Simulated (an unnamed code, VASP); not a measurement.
# BP: VASP beside the unnamed code

Aim: how closely do two programs agree when they are given the same cell, functional and k mesh?

Main program and level: unnamed code; plane waves, with VASP 6.6.1 beside it; band structure at PBE.

**1. Starting point**

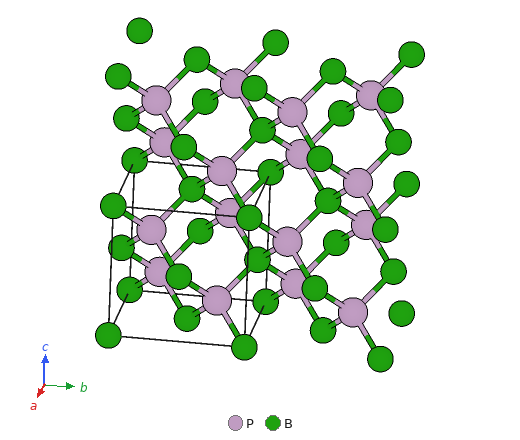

Start, viewed slightly off an axis; phosphorus pink, boron green. 1×2×2 cells are drawn. This picture shows the conventional cell, with its axes. Bonds to atoms that aren't drawn are left out. Some periodic images of atoms are drawn too.

**2. The unnamed code: band structure, PBE**

The unnamed code runs on its default PAW (the set named soft_2) files.

Levels along a path test the potential and the projectors away from the mesh points.

input.yaml

```yaml
crystal:
  lattice:
    - [0.0, 2.269, 2.269]
    - [2.269, 0.0, 2.269]
    - [2.269, 2.269, 0.0]
  atoms:
    - { symbol: P, position: [0.75, 0.75, 0.75] }
    - { symbol: B, position: [0.0, 0.0, 0.0] }
hamiltonian:
  xc: pbe
  pseudopotentials: { kind: paw }
kpoints:
  mp_grid: { grid: [6, 6, 6] }
  band_path:
    path:
      - [0.0, 0.0, 0.0]
      - [0.18182, 0.0, 0.18182]
      - [0.36364, 0.0, 0.36364]
      - [0.40909, 0.0, 0.40909]
      - [0.5, 0.0, 0.5]
      - [0.5, 0.09091, 0.59091]
      - [0.5, 0.18182, 0.68182]
      - [0.5, 0.25, 0.75]
      - [0.45455, 0.29545, 0.75]
      - [0.40909, 0.34091, 0.75]
      - [0.375, 0.375, 0.75]
      - [0.20455, 0.20455, 0.40909]
      - [0.06818, 0.06818, 0.13636]
      - [0.04545, 0.04545, 0.04545]
      - [0.22727, 0.22727, 0.22727]
      - [0.40909, 0.40909, 0.40909]
      - [0.51136, 0.47727, 0.51136]
      - [0.55682, 0.38636, 0.55682]
      - [0.60227, 0.29545, 0.60227]
      - [0.61364, 0.25, 0.63636]
      - [0.56818, 0.25, 0.68182]
      - [0.51136, 0.25, 0.73864]
      - [0.5, 0.29545, 0.70455]
      - [0.5, 0.38636, 0.61364]
      - [0.5, 0.47727, 0.52273]
      - [0.47727, 0.47727, 0.54545]
      - [0.43182, 0.43182, 0.63636]
      - [0.38636, 0.38636, 0.72727]
      - [0.60227, 0.20455, 0.60227]
      - [0.55682, 0.11364, 0.55682]
      - [0.5, 0.0, 0.5]
    npoints: 1
scf:
  occupations: { method: gaussian, width: 0.01 }
  n_extra_bands: 7
output:
  forces: true
  stress: true
  eigenvalues: true
```

Run with:

```sh
> dft run input.yaml --threads 2 --pin off --max-ram 4608MiB --backend cpu --events-out ev --progress --plain --runs-dir out
```

Numbers of over 12 decimals in the logs are rounded to 6 here.

Output:

```text
scf.n_extra_bands = 7 over 4 filled bands (N_el = 8.0): the run solves 11 bands
Engine: dft, aarch64-unknown-linux-gnu
Pseudopotentials: kind: paw
Pseudopotential: P, paw, valence charge 5, recommended cutoff 420 eV (normal), P.paw
Pseudopotential: B, paw, valence charge 3, recommended cutoff 420 eV (normal), B.paw
Functional definition: PBE
  parameter kappa = 0.804
  parameter beta = 0.066725
  exchange = pbe_x(kappa = kappa, mu = beta*pi^2/3)
  correlation = pbe_c(beta = beta)
Crystal: 2 atoms, lattice volume = 23.363 Å³
Basis set: ecut = 420 eV, 459 PW (Γ), exchange–correlation on 48×48×48 points (8 copies of the dense FFT grid, shifted against one another)
Bands: 11, of which v1, the nominal top of the filled ones, is band 4 counted from 1 (3 counted from 0)
Symmetry: 24 space group operations
Space group: F-43m (ITA 216), of the structure as read, at distance tolerance 2.9e-5 Å
k-points: 16 of 216 (time reversal used)
Non-local potential: P, projectors of the file, l = 0: 2, l = 1: 2, l = 2: 2
Non-local potential: B, projectors of the file, l = 0: 2, l = 1: 2, l = 2: 1
PAW form: soft (Blöchl's): semilocal exchange-correlation on the pseudo side does not see the compensation charge
PAW one-centre angular grid: P, 110 points (default); XC on 64 Gauss nodes
PAW one-centre angular grid: B, 110 points (default); XC on 64 Gauss nodes
Initial density: superposition of atomic densities (neutral atoms: chi_scale 0, normalization atom), corrected by the library's trained network
Initial wavefunctions: pseudopotential atomic-orbital guess
Functional: x = pbe(κ = 0.804, μ = 0.219515), c = pbe(β = 0.066725)
SCF iter   1: F=—  HF=-912.429283 eV  |F-HF|=—  |Δ(HF+E_count)|=         —  Δρ=1.31e-3  dr2=3.22e-4  ethr=1.77e-3  ⟨swp⟩=6.2  Hψ=1436  notcnv=0
preconditioner: auto → none  [insulator: Δε(μ)=1.332 eV  Ē_g=16.091 eV  σ=0.010 eV  W_gap=1.00  n_scr=0 (ndim 8)  ℏωp=21.7 eV  f_vac=0.000  D(μ)=0.00/eV (n_scr^D=0)  ε∞_Penn≈2.8]
SCF iter   2: F=—  HF=-912.429381 eV  |F-HF|=—  |Δ(HF+E_count)|=   9.81e-5  Δρ=7.96e-4  dr2=1.42e-4  ethr=4.03e-6  ⟨swp⟩=2.2  Hψ=442  notcnv=0  defer=38
SCF iter   3: F=—  HF=-912.429355 eV  |F-HF|=—  |Δ(HF+E_count)|=   2.67e-5  Δρ=4.04e-4  dr2=1.69e-5  ethr=1.77e-6  ⟨swp⟩=1.9  Hψ=182  notcnv=0  defer=38
SCF iter   4: F=—  HF=-912.429382 eV  |F-HF|=—  |Δ(HF+E_count)|=   2.74e-5  Δρ=1.75e-4  dr2=9.38e-6  ethr=2.11e-7  ⟨swp⟩=2.0  Hψ=215  notcnv=0  defer=38
SCF iter   5: F=—  HF=-912.429380 eV  |F-HF|=—  |Δ(HF+E_count)|=   2.36e-6  Δρ=8.12e-5  dr2=1.99e-6  ethr=1.17e-7  ⟨swp⟩=1.1  Hψ=140  notcnv=0  defer=38
SCF iter   6: F=—  HF=-912.429379 eV  |F-HF|=—  |Δ(HF+E_count)|=   5.48e-7  Δρ=3.13e-5  dr2=2.92e-7  ethr=2.49e-8  ⟨swp⟩=1.5  Hψ=161  notcnv=0  defer=38
SCF iter   7: F=-912.429379 eV  HF=-912.429379 eV  |F-HF|=2.04e-8  |Δ(HF+E_count)|=   8.22e-8  Δρ=9.75e-6  dr2=2.82e-8  ethr=1.25e-9  ⟨swp⟩=7.9  Hψ=857  notcnv=0
SCF 1 converged in 7 iterations: F = -912.429379 eV  dr2 = 2.82e-8
  greatest PAW one-centre occupation: 0.774 electrons in one spin orbital (limit 2), on the P atom at site 0 (counted from 0), in its partial waves of l = 0
NSCF: frozen V_eff on 31 k-points
SCF converged after 7 iterations
Free energy (F): -912.429379 eV
Harris-Foulkes:  -912.429379 eV  (|F-HF|=2.04e-8)
Internal energy: -912.429379 eV  (E = F + TS)
E sigma→0 (E₀):  -912.429379 eV
Fermi energy:    9.937015 eV
--- Per-component energies (eV) ---
  E_band       = 22.235818
  E_kinetic    = 121.800764
  E_local      = -67.992170  (includes V_loc(G=0)·N_el)
  E_nonlocal   = 45.000315
  E_hartree    = 17.092497
  E_xc         = -94.874439
  E_vxc        = -100.549898  (∫ρ·V_xc dr)
  E_paw        = -647.964828  (= ΣΔE_a)
  E_vpaw       = -10.208399  (= ΣTr[D̂ρ^β])
  E_aug_tail   = 0.000001  (compensation charges beyond the density's cutoff)
  E_ewald      = -285.491518
  E_smearing   = -0.000000  (= −TS)
  E_closure    = 0.000000  (closes the sum)
  Σ components = -912.429379   (vs F -912.429379, Δ=0.00e0)
--- Forces (eV/Å), atoms counted from 1 ---
  atom   1  P      0.00000000    -0.00000000     0.00000000
  atom   2  B     -0.00000000    -0.00000000     0.00000000
  max |Σ_I F_I| component: 2.59e-16 eV/Å
--- Stress (GPa, compression-positive) ---
        1.259075       0.000000      -0.000000
       -0.000000       1.259075       0.000000
       -0.000000       0.000000       1.259075
  P = ⅓ Tr σ = 1.2591 GPa (12.591 kbar)
--- Band table (eV; the first three rows and the last of 16) ---
  k-point 0: bands = [-6.1884, 9.2705, 9.2705, 9.2705, 12.6718, 12.6718, 12.6718, 16.6423, ... 3 higher]
  k-point 1: bands = [-5.6909, 6.4355, 8.6061, 8.6061, 13.2874, 13.5739, 13.5739, 17.9293, ... 3 higher]
  k-point 2: bands = [-4.2742, 2.5402, 7.8028, 7.8028, 13.1631, 14.1222, 14.1222, 19.3725, ... 3 higher]
  k-point 15: bands = [-1.1349, 1.0464, 3.9712, 4.0952, 13.0960, 13.7147, 18.3675, 19.0322, ... 3 higher]
```

Elapsed: 0.8 s, on 2 threads of Arm Neoverse V2, shared host; peak memory 0.24 GiB; 1.2 s of CPU time.

The column dr2 measures how far the density is from self-consistency, as an energy; F and HF (Harris–Foulkes) agree once it is small.

**3. VASP: band structure, PBE**

The same cell, functional, mesh and smearing now go to VASP, with its own data sets and cutoff.

Lines of VASP's logs that name or quote its potential files are left out.

INCAR

```
SYSTEM = BP
PREC = Accurate
ENCUT = 340
EDIFF = 1E-08
NELM = 100
ISMEAR = 0
SIGMA = 0.01
LREAL = .FALSE.
ALGO = Normal
GGA = PE
NBANDS = 10
LORBIT = 11
LWAVE = .TRUE.
LCHARG = .FALSE.
KPAR = 4
```

POSCAR

```
BP
1.0
    0.0000000000      2.2690000000      2.2690000000
    2.2690000000      0.0000000000      2.2690000000
    2.2690000000      2.2690000000      0.0000000000
P B
1 1
Direct
    0.7500000000      0.7500000000      0.7500000000
    0.0000000000      0.0000000000      0.0000000000
```

KPOINTS

```
Automatic mesh
0
Gamma
6 6 6
0 0 0
```

KPOINTS_OPT

```
Line mode
12
Line-mode
Reciprocal
  0.00000000   0.00000000   0.00000000 GAMMA
  0.50000000   0.00000000   0.50000000 X

  0.50000000   0.00000000   0.50000000 X
  0.50000000   0.25000000   0.75000000 W

  0.50000000   0.25000000   0.75000000 W
  0.37500000   0.37500000   0.75000000 K

  0.37500000   0.37500000   0.75000000 K
  0.00000000   0.00000000   0.00000000 GAMMA

  0.00000000   0.00000000   0.00000000 GAMMA
  0.50000000   0.50000000   0.50000000 L

  0.50000000   0.50000000   0.50000000 L
  0.62500000   0.25000000   0.62500000 U

  0.62500000   0.25000000   0.62500000 U
  0.50000000   0.25000000   0.75000000 W

  0.50000000   0.25000000   0.75000000 W
  0.50000000   0.50000000   0.50000000 L

  0.50000000   0.50000000   0.50000000 L
  0.37500000   0.37500000   0.75000000 K

  0.62500000   0.25000000   0.62500000 U
  0.50000000   0.00000000   0.50000000 X
```

The projector-augmented-wave data sets are P_GW and B_GW (PBE family, release 64).

Run with:

```sh
> mpirun -np 4 vasp_std
```

Output:

```text
[banner, memory and clock lines left out]
running    4 mpi-ranks, on    1 nodes
 distrk:  each k-point on    1 cores,    4 groups
 distr:  one band on    1 cores,    1 groups

 POSCAR found type information on POSCAR P B
 POSCAR found :  2 types and       2 ions
 LDA part: xc-table for (Slater+PW92), standard interpolation
 POSCAR, INCAR and KPOINTS ok, starting setup
 FFT: planning ... GRIDC
 FFT: planning ... GRID_SOFT
 FFT: planning ... GRID
 WAVECAR not read
 entering main loop
       N       E                     dE             d eps       ncg     rms          rms(c)
DAV:   1     0.839111538753E+01    0.83911E+01   -0.34640E+03   320   0.597E+02
DAV:   2    -0.130382464831E+02   -0.21429E+02   -0.20218E+02   528   0.124E+02
DAV:   3    -0.136168793553E+02   -0.57863E+00   -0.57606E+00   430   0.166E+01
DAV:   4    -0.136225206308E+02   -0.56413E-02   -0.56380E-02   480   0.203E+00
DAV:   5    -0.136225882378E+02   -0.67607E-04   -0.67605E-04   426   0.179E-01    0.450E+00
DAV:   6    -0.129868592699E+02    0.63573E+00   -0.15681E+00   498   0.706E+00    0.205E+00
DAV:   7    -0.128956855313E+02    0.91174E-01   -0.21442E-01   482   0.270E+00    0.785E-01
DAV:   8    -0.128859872938E+02    0.96982E-02   -0.29611E-02   412   0.106E+00    0.915E-02
DAV:   9    -0.128863431017E+02   -0.35581E-03   -0.73370E-04   396   0.201E-01    0.465E-02
DAV:  10    -0.128864924372E+02   -0.14934E-03   -0.21529E-04   384   0.110E-01    0.114E-02
DAV:  11    -0.128864929741E+02   -0.53688E-06   -0.14471E-05   488   0.244E-02    0.407E-03
DAV:  12    -0.128864940081E+02   -0.10340E-05   -0.18669E-06   392   0.113E-02    0.713E-04
DAV:  13    -0.128864938661E+02    0.14199E-06   -0.71430E-08   446   0.173E-03    0.259E-04
DAV:  14    -0.128864938618E+02    0.43053E-08   -0.72733E-09   322   0.596E-04
   1 F= -.12886494E+02 E0= -.12886494E+02  d E =-.283653E-26
 Start KPOINTS_OPT (optional k-point list driver)
k-point batch [1-16\120]
       N       E                     dE             ncg
DAV:   1     0.525756081502E+03   -0.23781E+04      320
DAV:   2     0.165954122026E+03   -0.35980E+03      554
DAV:   3     0.157852880951E+03   -0.81012E+01      452
DAV:   4     0.157808756164E+03   -0.44125E-01      478
DAV:   5     0.157807919764E+03   -0.83640E-03      456
DAV:   6     0.157807915351E+03   -0.44131E-05      464
DAV:   7     0.157807915296E+03   -0.55587E-07      488
DAV:   8     0.157807915296E+03    0.30127E-10      488
[...]
k-point batch [113-120\120]
       N       E                     dE             ncg
DAV:   1     0.255704457798E+04   -0.21499E+04      160
DAV:   2     0.241270054308E+04   -0.14434E+03      288
DAV:   3     0.241032844247E+04   -0.23721E+01      246
DAV:   4     0.241031693950E+04   -0.11503E-01      256
DAV:   5     0.241031690699E+04   -0.32513E-04      224
DAV:   6     0.241031690672E+04   -0.26673E-06      240
DAV:   7     0.241031690672E+04   -0.42901E-08      240
 writing wavefunctions
```

OUTCAR, selected parts (step 3):

```text
ion  position               nearest neighbor table
   1  0.750  0.750  0.750-   2 1.97   2 1.97   2 1.97   2 1.97
   2  0.000  0.000  0.000-   1 1.97   1 1.97   1 1.97   1 1.97

  LATTYP: Found a face centered cubic cell.
 ALAT       =     4.5380000000

 Subroutine GETGRP returns: Found 24 space group operations
 (whereof 24 operations were pure point group operations)

The static configuration has the point symmetry T_d .

 Found     16 irreducible k-points:

   k-points           NKPTS =     16   k-points in BZ     NKDIM =     16   number of bands    NBANDS=     10

   dimension x,y,z NGX =    20 NGY =   20 NGZ =   20
   dimension x,y,z NGXF=    40 NGYF=   40 NGZF=   40

   ENCUT  =  340.0 eV  24.99 Ry    5.00 a.u.   4.82  4.82  4.82*2*pi/ulx,y,z

   NELECT =       8.0000    total number of electrons

 k-points in reciprocal lattice and weights: Automatic mesh
   0.00000000  0.00000000  0.00000000       0.005
   0.16666667  0.00000000  0.00000000       0.037
   0.33333333  0.00000000  0.00000000       0.037
   0.50000000  0.00000000  0.00000000       0.019
   0.16666667  0.16666667  0.00000000       0.028
   0.33333333  0.16666667  0.00000000       0.111
   0.50000000  0.16666667  0.00000000       0.111
  -0.33333333  0.16666667  0.00000000       0.111
  -0.16666667  0.16666667  0.00000000       0.056
[...]
-0.33333333  0.33333333  0.16666667       0.111
  -0.33333333  0.50000000  0.16666667       0.056

 average (electrostatic) potential at core
       1 -72.7025       2 -25.0907

 E-fermi :   7.2114

 k-point     1 :       0.0000    0.0000    0.0000
  band No.  band energies     occupation
      1      -8.3243      2.00000
      2       7.1395      2.00000
      3       7.1395      2.00000
      4       7.1395      2.00000
      5      10.5408      0.00000
      6      10.5408      0.00000
      7      10.5408      0.00000
      8      14.5124      0.00000
      9      18.6608      0.00000
    ...

 k-point     2 :       0.1667    0.0000    0.0000
  band No.  band energies     occupation
      1      -7.8264      2.00000
      2       4.3046      2.00000
      3       6.4757      2.00000
      4       6.4757      2.00000
      5      11.1567      0.00000
      6      11.4438      0.00000
      7      11.4438      0.00000
      8      15.8049      0.00000
      9      18.0116      0.00000
    ...

 k-point     3 :       0.3333    0.0000    0.0000
  band No.  band energies     occupation
      1      -6.4090      2.00000
      2       0.4080      2.00000
      3       5.6732      2.00000
      4       5.6732      2.00000
      5      11.0303      0.00000
      6      11.9922      0.00000
      7      11.9922      0.00000
      8      17.2556      0.00000
      9      18.9582      0.00000
    ...

  Total        0.0918962      0.0918962      0.0918962      0.0000000     -0.0000000      0.0000000
  in kB        6.3019465      6.3019465      6.3019465      0.0000000     -0.0000000      0.0000000
  external PRESSURE =       6.3019465 kB  Pullay stress =       0.0000000 kB

  energy-cutoff  :      340.00
  volume of cell :       23.36
      direct lattice vectors                 reciprocal lattice vectors
     0.000000000  2.269000000  2.269000000    -0.220361393  0.220361393  0.220361393
     2.269000000  0.000000000  2.269000000     0.220361393 -0.220361393  0.220361393
     2.269000000  2.269000000  0.000000000     0.220361393  0.220361393 -0.220361393

 POSITION                                       TOTAL-FORCE (eV/Angst)
 -----------------------------------------------------------------------------------
      3.40350      3.40350      3.40350         0.000000     -0.000000     -0.000000
      0.00000      0.00000      0.00000        -0.000000      0.000000      0.000000
 -----------------------------------------------------------------------------------
    total drift:                                0.000000      0.000000      0.000000

  FREE ENERGIE OF THE ION-ELECTRON SYSTEM (eV)
  ---------------------------------------------------
  free  energy   TOTEN  =       -12.8864938618 eV

  energy  without entropy=      -12.8864938618  energy(sigma->0) =      -12.88649386

 total charge
# of ion       s       p       d       tot
------------------------------------------
    1        1.085   1.778   0.145   3.008
    2        0.640   1.207   0.000   1.847
--------------------------------------------------
tot          1.725   2.985   0.145   4.855

[... 3 further parts left out ...]
```

The run ends at a pressure of 0.63 GPa.

**4. Side by side**

Known differences besides the PAW data sets themselves: the cutoff is 420 eV in the unnamed code and 340 eV in VASP; VASP leaves aspherical gradient terms in its spheres out (LASPH is not set), the unnamed code keeps them. Total energies have different zeros and are not compared.

Compared:

```csv
quantity,unnamed code,VASP,difference
gap over the path points (eV),1.237,1.235,+0.002
```

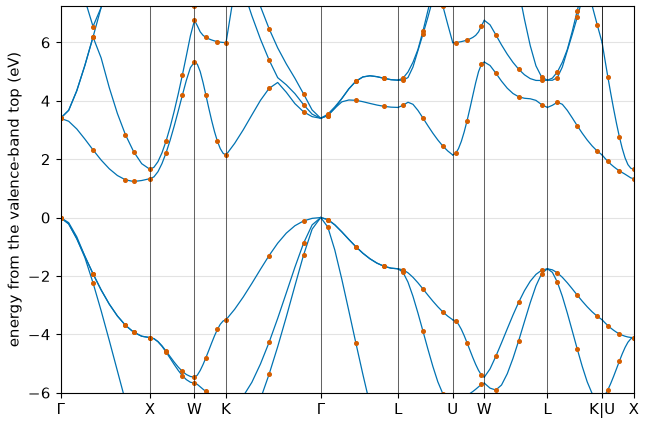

Bands from VASP (lines) and levels from the unnamed code (dots). Dots without a line are higher empty bands that the VASP plot leaves out.

Levels at points of the path, from each program's valence-band top (eV; 3 filled, then empty):

```csv
k (reciprocal lattice),unnamed code,VASP
0.000 0.000 0.000,0.00 0.00 0.00 3.40 3.40 3.40,0.00 0.00 0.00 3.40 3.40 3.40
0.182 0.000 0.182,-2.24 -1.93 -1.93 2.32 6.18 6.18,-2.24 -1.93 -1.93 2.32 6.18 6.18
0.364 0.000 0.364,-6.29 -3.69 -3.69 1.29 2.84 10.24,-6.29 -3.69 -3.69 1.29 2.83 10.24
0.409 0.000 0.409,-7.29 -3.93 -3.93 1.24 2.26 11.13,-7.29 -3.93 -3.93 1.24 2.26 11.14
0.500 0.000 0.500,-8.58 -4.12 -4.12 1.33 1.66 12.08,-8.59 -4.11 -4.11 1.33 1.66 12.08
0.500 0.091 0.591,-8.46 -4.61 -4.57 2.22 2.62 11.01,-8.46 -4.61 -4.57 2.22 2.62 11.02
0.500 0.182 0.682,-8.18 -5.41 -5.27 4.18 4.87 8.69,-8.18 -5.41 -5.27 4.18 4.87 8.70
0.500 0.250 0.750,-8.06 -5.67 -5.47 5.32 6.76 7.24,-8.06 -5.67 -5.47 5.33 6.76 7.24
0.455 0.295 0.750,-8.08 -5.96 -4.80 4.18 6.17 8.10,-8.08 -5.96 -4.80 4.18 6.17 8.11
0.409 0.341 0.750,-8.14 -6.17 -3.83 2.61 6.02 9.19,-8.15 -6.17 -3.83 2.61 6.03 9.20
```

Among the levels compared (up to four filled and three empty ones at each point), filled levels agree within 2 meV and empty ones within 7 meV.

**5. Looking for the cause**

An all-electron run, which needs no data sets, serves as referee.

```csv
run,difference in gap over the path points (eV)
as above,0.0020
The unnamed code's all-electron LAPW method,0.0049
```

The further unnamed-code run took 3 s on 2 threads of Arm Neoverse V2, shared host.

**6. Summary of results**

| Property | Result |
| --- | --- |
| difference in gap over the path points (band structure, PBE) | 0.0020 eV |

The difference in gap over the path points is 0.0020 eV (band structure, PBE), within the 0.08 eV picked in this series as the mark of a large difference. For band structure, PBE: no further run halves the difference in gap over the path points (one raises it to 0.0049 eV); only the unnamed code's side was varied. The all-electron run, which needs no data set, lies 0.0049 eV from VASP and 0.0029 eV from the unnamed code's PAW result, so it sides with the unnamed code. Differences of this kind measure data sets and numerical settings, not the functional's error against experiment.

[Lines on the potential files, build, host, timing and source positions are cut from VASP's logs without a mark.]

[Logs are printed without paths, hosts, clocks, repeated set-up lines and the standing remarks that a program may print on its own settings, such as how far it seeks lower states.]

[Hosts, paths, dates, database ids (printed as entryN), source tags and the programs' standing remarks are cut or masked in the printed files.]
